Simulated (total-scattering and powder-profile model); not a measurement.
# Thermal motion in the pair distribution function of MgO

MgO in the hexagonal space group P6₃/mmc; a = 3.486 Å and c = 4.178 Å (computed by DFT). G(r) was computed for X-rays from the same positions with three strengths of thermal motion, and cut at Q = 24 Å⁻¹.

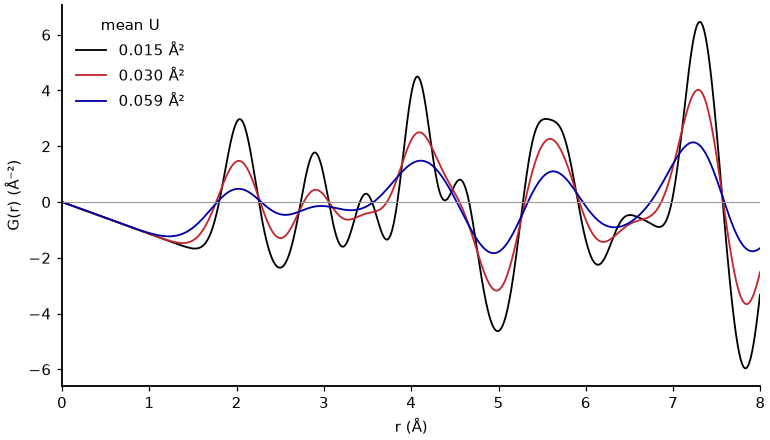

The highest peak shown, at 7.31 Å, sinks from 6.5 to 2.1 Å⁻² as the mean square displacement of the atoms (along one direction) goes from 0.015 to 0.059 Å². A pair's distance spreads by the displacements of both atoms, so its peak has the variance Uᵢ + Uⱼ; the number of pairs, and with it the area, stays. In this model the atoms move independently. Real neighbours move partly together, which keeps the first peaks sharper. This is not the usual form of MgO, which has the space group Fm3̄m.
